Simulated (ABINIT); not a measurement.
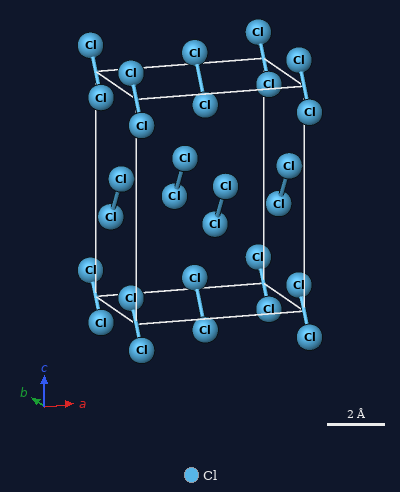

Fig. 1: The structure as given in the input (ball-and-stick view of the cell 2 times as large as that of the calculation, set on its symmetry axes, seen slightly off an axis). An atom can appear more than once, as a periodic image.

# Effective mass calculation of Cl (part 1 of 3)

System: Cl (Cmce, 4 atoms in the cell).
Method: Kohn-Sham DFT of a periodic cell, LDA, PseudoDojo NC SR LDA v0.4.1 standard, no spin polarisation (ABINIT 10.8.3).

The structure derives from an entry of the Crystallography Open Database.

Input
```
# Datasets
ndtset 3

# Pseudopotentials
pp_dirpath "./"
pseudos "Cl.upf"

# Structure
acell 3*1.0 Angstrom
rprim
     3.1450000000    -2.2500000000     0.0000000000
     3.1450000000     2.2500000000     0.0000000000
     0.0000000000     0.0000000000     8.2100000000
ntypat 1
znucl 17
natom 4
typat 1 1 1 1
chkprim 0
chksymtnons 0
tolsym 1.0e-6
xred
   0.3700000000   0.6300000000   0.4000000000
   0.1300000000   0.8700000000   0.9000000000
   0.6300000000   0.3700000000   0.6000000000
   0.8700000000   0.1300000000   0.1000000000

# Plane-wave basis
ecut 598.650497 eV

# Exchange and correlation
ixc 7

# Bands and occupations
occopt 1

# SCF cycle
nstep 80
diemac 6.0

# Output
iomode 3
prteig 0
prtebands 0

# Dataset 1: ground state
kptopt1 1
ngkpt1 5 5 3
nshiftk1 1
shiftk1 0.0 0.0 0.0
nband1 14
tolvrs1 1.0e-14
prtden1 1
prtwf1 0

# Datasets 2 and 3: the band edges
kptopt2 0
nkpt2 2
kpt2
  -0.4000000000 0.4000000000 0.0
  0.0 0.0 0.0
istwfk2 2*1
nband2 20
getden2 1
kptopt3 0
nkpt3 2
kpt3
  -0.4000000000 0.4000000000 0.0
  0.0 0.0 0.0
istwfk3 2*1
nband3 20
getden3 1

# Dataset 2: bands at fixed density
iscf2 -2
nbdbuf2 2
tolwfr2 1.0e-20
nstep2 200

# Dataset 3: effective masses
iscf3 -3
getwfk3 2
rfelfd3 2
rfdir3 1 1 1
nqpt3 1
qpt3 0.0 0.0 0.0
tolwfr3 1.0e-20
nbdbuf3 2
nstep3 200
efmas3 1
efmas_bands3 14 14 15 15
efmas_calc_dirs3 1
efmas_n_dirs3 5
efmas_dirs3
  1 0 0
  0 1 0
  0 0 1
  1 1 0
  1 1 1
efmas_ntheta3 60
prtwf3 0
prtden3 0
prtpot3 0
```

Launched with:
```bash
abinit run.abi > log 2>&1
```

What the program printed
```
.Version 10.8.3 of ABINIT
 DATASET    1 : space group Cm c a (# 64); Bravais oC (1-face-center ortho.)
================================================================================
 Values of the parameters that define the memory need for DATASET  1.
     intxc =       0    ionmov =       0      iscf =       7    lmnmax =       6
     lnmax =       6     mgfft =      72  mpssoang =       3    mqgrid =    3276
     natom =       4  nloc_mem =       1    nspden =       1   nspinor =       1
    nsppol =       1      nsym =       8    n1xccc =    2501    ntypat =       1
    occopt =       1   xclevel =       1
       mpw =        3888          nfft =       73728          nkpt =          18
================================================================================
================================================================================

 DATASET    2 : space group Cm c a (# 64); Bravais oC (1-face-center ortho.)
================================================================================
 Values of the parameters that define the memory need for DATASET  2.
     intxc =       0    ionmov =       0      iscf =      -2    lmnmax =       6
     lnmax =       6     mgfft =      72  mpssoang =       3    mqgrid =    3276
     natom =       4  nloc_mem =       1    nspden =       1   nspinor =       1
    nsppol =       1      nsym =       8    n1xccc =    2501    ntypat =       1
    occopt =       1   xclevel =       1
       mpw =        3869          nfft =       73728          nkpt =           2
================================================================================
================================================================================

 DATASET    3 : space group Cm c a (# 64); Bravais oC (1-face-center ortho.)
================================================================================
 Values of the parameters that define the memory need for DATASET  3 (RF).
     intxc =       0      iscf =      -3    lmnmax =      18     lnmax =       6
     mgfft =      72  mpssoang =       3    mqgrid =    3276     natom =       4
  nloc_mem =       1    nspden =       1   nspinor =       1    nsppol =       1
      nsym =       8    n1xccc =    2501    ntypat =       1    occopt =       1
   xclevel =       1
      nfft =       73728          nkpt =           2
================================================================================
================================================================================

--------------------------------------------------------------------------------
------------- Echo of variables that govern the present computation ------------
--------------------------------------------------------------------------------
 -outvars: echo values of preprocessed input variables --------
            acell      1.8897261259E+00  1.8897261259E+00  1.8897261259E+00 Bohr
              amu      3.54527000E+01
          chkprim           0
      chksymtnons           0
           diemac      6.00000000E+00
             ecut      2.20000000E+01 Hartree
           getden1          0
           getden2          1
           getden3          1
           getwfk1          0
           getwfk2          0
           getwfk3          2
             iscf1          7
             iscf2         -2
             iscf3         -3
              ixc           7
           jdtset        1    2    3
           kptopt1          1
           kptopt2          0
           kptopt3          0
         kptrlatt        5    0    0      0    5    0      0    0    3
          kptrlen1     3.65376543E+01
          kptrlen2     3.00000000E+01
          kptrlen3     3.00000000E+01
            natom           4
            nband1         14
            nband2         20
            nband3         20
           nbdbuf1          0
           nbdbuf2          2
           nbdbuf3          2
           ndtset           3
            ngfft          32      32      72
             nkpt1         18
             nkpt2          2
             nkpt3          2
             nqpt1          0
             nqpt2          0
             nqpt3          1
            nstep1         80
            nstep2        200
            nstep3        200
             nsym           8
           ntypat           1
        optdriver1          0
        optdriver2          0
        optdriver3          1
           prtden1          1
           prtden2          1
           prtden3          0
        prtebands           0
           prteig           0
            prtwf1          0
            prtwf2          1
            prtwf3          0
           rfelfd1          0
           rfelfd2          0
           rfelfd3          2
            rprim      3.1450000000E+00 -2.2500000000E+00  0.0000000000E+00
                       3.1450000000E+00  2.2500000000E+00  0.0000000000E+00
                       0.0000000000E+00  0.0000000000E+00  8.2100000000E+00
           shiftk1     0.00000000E+00  0.00000000E+00  0.00000000E+00
           shiftk2     5.00000000E-01  5.00000000E-01  5.00000000E-01
           shiftk3     5.00000000E-01  5.00000000E-01  5.00000000E-01
          spgroup          64
           tolsym      1.00000000E-06
           tolvrs1     1.00000000E-14
           tolvrs2     0.00000000E+00
           tolvrs3     0.00000000E+00
           tolwfr1     0.00000000E+00
           tolwfr2     1.00000000E-20
           tolwfr3     1.00000000E-20
            typat      1  1  1  1
           useylm1          0
           useylm2          0
           useylm3          1
           xangst      3.1450000000E+00  5.8500000000E-01  3.2840000000E+00
                       3.1450000000E+00  1.6650000000E+00  7.3890000000E+00
                       3.1450000000E+00 -5.8500000000E-01  4.9260000000E+00
                       3.1450000000E+00 -1.6650000000E+00  8.2100000000E-01
            xcart      5.9431886660E+00  1.1054897837E+00  6.2058605975E+00
                       5.9431886660E+00  3.1463939996E+00  1.3963186344E+01
                       5.9431886660E+00 -1.1054897837E+00  9.3087908962E+00
                       5.9431886660E+00 -3.1463939996E+00  1.5514651494E+00
             xred      3.7000000000E-01  6.3000000000E-01  4.0000000000E-01
                       1.3000000000E-01  8.7000000000E-01  9.0000000000E-01
                       6.3000000000E-01  3.7000000000E-01  6.0000000000E-01
                       8.7000000000E-01  1.3000000000E-01  1.0000000000E-01
            znucl       17.00000

================================================================================

 chkinp: Checking input parameters for consistency, jdtset=   1.

 chkinp: Checking input parameters for consistency, jdtset=   2.

 chkinp: Checking input parameters for consistency, jdtset=   3.

================================================================================
== DATASET  1 ==================================================================

--- !DatasetInfo
iteration_state: {dtset: 1, }
dimensions: {natom: 4, nkpt: 18, mband: 14, nsppol: 1, nspinor: 1, nspden: 1, mpw: 3888, }
cutoff_energies: {ecut:  22.0, pawecutdg:  -1.0, }
electrons: {nelect:   2.80000000E+01, charge:   0.00000000E+00, occopt:   1.00000000E+00, tsmear:   1.00000000E-02, }
meta: {optdriver: 0, ionmov: 0, optcell: 0, iscf: 7, paral_kgb: 0, }
...

 Exchange-correlation functional for the present dataset will be:
  LDA: Perdew-Wang 92 LSD fit to Ceperley-Alder data - ixc=7
  J.P.Perdew and Y.Wang, PRB 45, 13244 (1992)

 Real(R)+Recip(G) space primitive vectors, cartesian coordinates (Bohr,Bohr^-1):
 R(1)=  5.9431887 -4.2518838  0.0000000  G(1)=  0.0841299 -0.1175949  0.0000000
 R(2)=  5.9431887  4.2518838  0.0000000  G(2)=  0.0841299  0.1175949  0.0000000
 R(3)=  0.0000000  0.0000000 15.5146515  G(3)=  0.0000000  0.0000000  0.0644552
 Unit cell volume ucvol=  7.8410265E+02 bohr^3
 Angles (23,13,12)=  9.00000000E+01  9.00000000E+01  7.11614758E+01 degrees

 getcut: wavevector=  0.0000  0.0000  0.0000  ngfft=  32  32  72
         ecut(hartree)=     22.000   => boxcut(ratio)=   2.07410

--- Pseudopotential description ------------------------------------------------
- pspini: atom type   1  psp file is ./Cl.upf
  17.00000   7.00000  180309                  znucl, zion, pspdat
12 -1012 2 -1 1016                            pspcod,pspxc,lmax,lloc,mmax
     nproj     2     2     2

   9.95128406E+02                                ecore*ucvol(ha*bohr**3)
--------------------------------------------------------------------------------

================================================================================

--- !BeginCycle
iteration_state: {dtset: 1, }
solver: {iscf: 7, nstep: 80, nline: 4, wfoptalg: 0, }
tolerances: {tolvrs: 1.00E-14, }
...

     iter   Etot(hartree)      deltaE(h)  residm     vres2
 ETOT  1  -65.519479376202    -6.552E+01 3.693E-02 1.236E+01
 ETOT  2  -65.583300905197    -6.382E-02 8.580E-05 1.376E+00
 ETOT  3  -65.583681430514    -3.805E-04 9.843E-06 1.232E-01
 ETOT  4  -65.583739309915    -5.788E-05 1.824E-06 2.346E-02
 ETOT  5  -65.583746237817    -6.928E-06 9.771E-08 6.948E-04
 ETOT  6  -65.583746416762    -1.789E-07 5.777E-09 9.397E-06
 ETOT  7  -65.583746423146    -6.384E-09 3.241E-10 1.834E-06
 ETOT  8  -65.583746424184    -1.038E-09 4.447E-11 2.307E-08
 ETOT  9  -65.583746424225    -4.169E-11 4.540E-12 1.305E-09
 ETOT 10  -65.583746424229    -3.837E-12 4.485E-13 6.484E-10
 ETOT 11  -65.583746424229     4.263E-13 3.240E-14 7.143E-12
 ETOT 12  -65.583746424228     2.984E-13 4.838E-15 4.525E-13
 ETOT 13  -65.583746424229    -4.690E-13 3.379E-16 6.913E-14
 ETOT 14  -65.583746424228     5.684E-13 4.250E-17 2.919E-15

 At SCF step   14       vres2   =  2.92E-15 < tolvrs=  1.00E-14 =>converged.

 Cartesian components of stress tensor (hartree/bohr^3)
  sigma(1 1)=  5.61954184E-05  sigma(3 2)=  0.00000000E+00
  sigma(2 2)=  1.09163379E-04  sigma(3 1)=  0.00000000E+00
  sigma(3 3)=  1.27842888E-04  sigma(2 1)=  0.00000000E+00

--- !ResultsGS
iteration_state: {dtset: 1, }
comment   : Summary of ground state results
lattice_vectors:
- [  5.9431887,  -4.2518838,   0.0000000, ]
- [  5.9431887,   4.2518838,   0.0000000, ]
- [  0.0000000,   0.0000000,  15.5146515, ]
lattice_lengths: [   7.30753,    7.30753,   15.51465, ]
lattice_angles: [ 90.000,  90.000,  71.161, ] # degrees, (23, 13, 12)
lattice_volume:   7.8410265E+02
convergence: {deltae:  5.684E-13, res2:  2.919E-15, residm:  4.250E-17, diffor: null, }
etotal    :  -6.55837464E+01
entropy   :   0.00000000E+00
fermie    :  -3.61862452E-02
cartesian_stress_tensor: # hartree/bohr^3
- [  5.61954184E-05,   0.00000000E+00,   0.00000000E+00, ]
- [  0.00000000E+00,   1.09163379E-04,   0.00000000E+00, ]
- [  0.00000000E+00,   0.00000000E+00,   1.27842888E-04, ]
pressure_GPa:  -2.8754E+00
xred      :
- [  3.7000E-01,   6.3000E-01,   4.0000E-01, Cl]
- [  1.3000E-01,   8.7000E-01,   9.0000E-01, Cl]
- [  6.3000E-01,   3.7000E-01,   6.0000E-01, Cl]
- [  8.7000E-01,   1.3000E-01,   1.0000E-01, Cl]
cartesian_forces: # hartree/bohr
- [  1.99700329E-19,  -3.63613081E-03,   1.56772537E-03, ]
- [  9.01111811E-20,   3.63613081E-03,   1.56772537E-03, ]
- [ -1.26729253E-19,   3.63613081E-03,  -1.56772537E-03, ]
- [ -1.63082257E-19,  -3.63613081E-03,  -1.56772537E-03, ]
force_length_stats: {min:   3.95969824E-03, max:   3.95969824E-03, mean:   3.95969824E-03, }
...

 Integrated electronic density in atomic spheres:
 ------------------------------------------------
 Atom  Sphere_radius  Integrated_density
    1        2.00000          4.96830844
    2        2.00000          4.96830844
    3        2.00000          4.96830844
    4        2.00000          4.96830844
================================================================================

 ----iterations are completed or convergence reached----

 Mean square residual over all n,k,spin=   87.475E-20; max=  42.500E-18
 reduced coordinates (array xred) for    4 atoms
       0.370000000000      0.630000000000      0.400000000000
       0.130000000000      0.870000000000      0.900000000000
       0.630000000000      0.370000000000      0.600000000000
       0.870000000000      0.130000000000      0.100000000000
 rms dE/dt=  1.8882E-02; max dE/dt=  2.4323E-02; dE/dt below (all hartree)
    1      -0.015460405635      0.015460405635     -0.024322712776
    2       0.015460405635     -0.015460405635     -0.024322712776
    3       0.015460405635     -0.015460405635      0.024322712776
    4      -0.015460405635      0.015460405635      0.024322712776

 cartesian coordinates (angstrom) at end:
    1      3.14500000000000     0.58500000000000     3.28400000000000
    2      3.14500000000000     1.66500000000000     7.38900000000000
    3      3.14500000000000    -0.58500000000000     4.92600000000000
    4      3.14500000000000    -1.66500000000000     0.82100000000000

 cartesian forces (hartree/bohr) at end:
    1      0.00000000000000    -0.00363613081227     0.00156772537149
    2      0.00000000000000     0.00363613081227     0.00156772537149
    3     -0.00000000000000     0.00363613081227    -0.00156772537149
    4     -0.00000000000000    -0.00363613081227    -0.00156772537149
 frms,max,avg= 2.2861328E-03 3.6361308E-03   0.000E+00  0.000E+00  0.000E+00 h/b

 cartesian forces (eV/Angstrom) at end:
    1      0.00000000000000    -0.18697736410802     0.08061567989172
    2      0.00000000000000     0.18697736410802     0.08061567989172
    3     -0.00000000000000     0.18697736410802    -0.08061567989172
    4     -0.00000000000000    -0.18697736410802    -0.08061567989172
 frms,max,avg= 1.1755768E-01 1.8697736E-01   0.000E+00  0.000E+00  0.000E+00 e/A
 length scales=  1.889726125908  1.889726125908  1.889726125908 bohr
              =  1.000000000000  1.000000000000  1.000000000000 angstroms
 Fermi (or HOMO) energy (hartree) =  -0.03619   Average Vxc (hartree)=  -0.30915
 Eigenvalues (hartree) for nkpt=  18  k points:
 kpt#   1, nband= 14, wtk=  0.01333, kpt=  0.0000  0.0000  0.0000 (reduced coord)
  -0.64568   -0.63807   -0.49773   -0.47714   -0.23437   -0.20341   -0.13410   -0.12879
  -0.11554   -0.11517   -0.06337   -0.05174   -0.04169   -0.03801
 prteigrs : prtvol=0 or 1, do not print more k-points.

--- !EnergyTerms
iteration_state     : {dtset: 1, }
comment             : Components of total free energy in Hartree
kinetic             :  2.20038257584144E+01
hartree             :  1.24899696951537E+01
xc                  : -1.76412038040035E+01
Ewald energy        : -4.52935173226236E+01
psp_core            :  1.26913026470858E+00
local_psp           : -4.74414639291459E+01
non_local_psp       :  9.02951291326805E+00
total_energy        : -6.55837464242282E+01
total_energy_eV     : -1.78462465540815E+03
band_energy         : -6.93076251061335E+00
...

 Cartesian components of stress tensor (hartree/bohr^3)
  sigma(1 1)=  5.61954184E-05  sigma(3 2)=  0.00000000E+00
  sigma(2 2)=  1.09163379E-04  sigma(3 1)=  0.00000000E+00
  sigma(3 3)=  1.27842888E-04  sigma(2 1)=  0.00000000E+00

-Cartesian components of stress tensor (GPa)         [Pressure= -2.8754E+00 GPa]
- sigma(1 1)=  1.65332629E+00  sigma(3 2)=  0.00000000E+00
- sigma(2 2)=  3.21169750E+00  sigma(3 1)=  0.00000000E+00
- sigma(3 3)=  3.76126761E+00  sigma(2 1)=  0.00000000E+00

================================================================================
== DATASET  2 ==================================================================

--- !DatasetInfo
iteration_state: {dtset: 2, }
dimensions: {natom: 4, nkpt: 2, mband: 20, nsppol: 1, nspinor: 1, nspden: 1, mpw: 3869, }
cutoff_energies: {ecut:  22.0, pawecutdg:  -1.0, }
electrons: {nelect:   2.80000000E+01, charge:   0.00000000E+00, occopt:   1.00000000E+00, tsmear:   1.00000000E-02, }
meta: {optdriver: 0, ionmov: 0, optcell: 0, iscf: -2, paral_kgb: 0, }
...

 mkfilename : getden/=0, take file _DEN from output of DATASET   1.

 Exchange-correlation functional for the present dataset will be:
  LDA: Perdew-Wang 92 LSD fit to Ceperley-Alder data - ixc=7
  J.P.Perdew and Y.Wang, PRB 45, 13244 (1992)
```
